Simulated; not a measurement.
# Infrared spectrum of KI from first principles

KI in the cubic space group Pm3̄m; a = 4.121 Å. The modes were computed with LDA by linear response (a plane-wave cutoff of 420 eV and 8 × 8 × 8 k-points), at the computed lattice constants. Each line is drawn with a width of 4 cm⁻¹, chosen for the plot; the lines are those of transverse modes, and the longitudinal ones of polar modes lie higher.

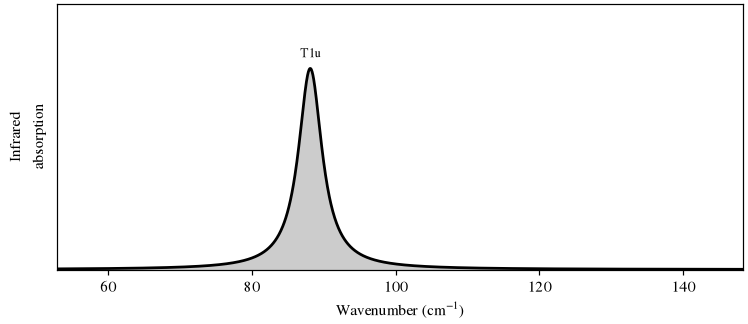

With two atoms in the primitive cell there are 3 optical modes. The two transverse ones lie at 88.1 cm⁻¹; the longitudinal one is lifted by its electric field. The vibrations raise the dielectric constant from 3.57 (electrons alone) to 8.11. By the Lyddane–Sachs–Teller relation the longitudinal partner of the single infrared mode then lies at 133 cm⁻¹. Away from the zone centre this structure has imaginary frequencies with LDA, so it isn't stable at this level.

This is not the usual form of KI, which has the space group Fm3̄m.

Cost of the run (DFPT phonons, LDA, KI, 2 atoms, k-mesh 8×8×8, cutoff 420 eV): 10 s of wall time on 4 threads of Intel Xeon Platinum 8488C (Sapphire Rapids), shared host.
